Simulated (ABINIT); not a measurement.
# The band structure of CsH

CsH (space group Pm3̄m, No. 221), with a = 3.818 Å. The bands below were taken from an LDA calculation by ABINIT (a plane-wave cutoff of 844 eV). Dots are the computed points. Zero is the top of the valence band.

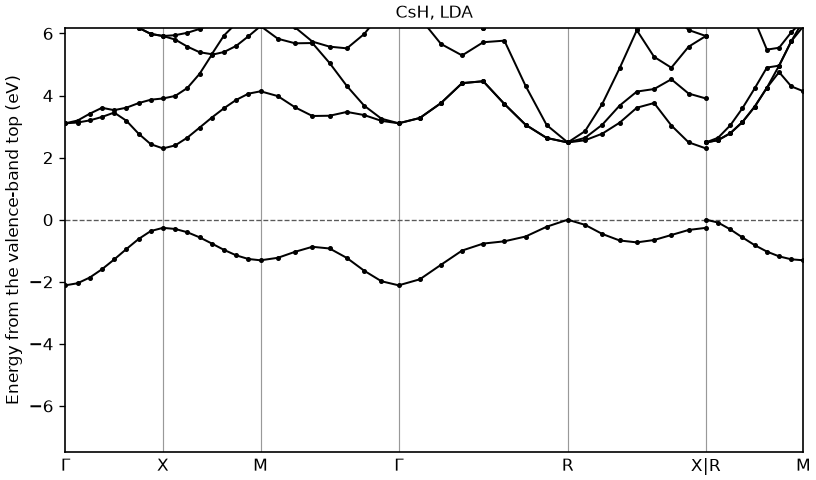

## Questions

1. Where on the path is the highest filled state?
2. Where does the lowest empty state lie?
3. Is the gap on this path direct, and how large is it?

## Answers

1. At R.
2. At X.
3. Indirect, 2.30 eV; the smallest vertical gap is 2.49 eV.

LDA as a rule gives too small a gap, so the measured one is probably larger. The run leaves out spin–orbit coupling, which splits some of these bands by up to a few tenths of an eV. Whether CsH takes this structure at room conditions isn't tested here.

Measured cost of this study's runs, whether or not they are used above (ABINIT, LDA, CsH, 2 atoms, cutoff 31 Ha), all on 4 MPI ranks of Arm Neoverse N1, shared host:

| run | k-mesh | wall time |
| --- | --- | --- |
| SCF | 6×6×6 | 10 s |
| bands | – | 19 s |

Each time is that of one step. Some steps read the files of earlier runs, which need not all be listed here.
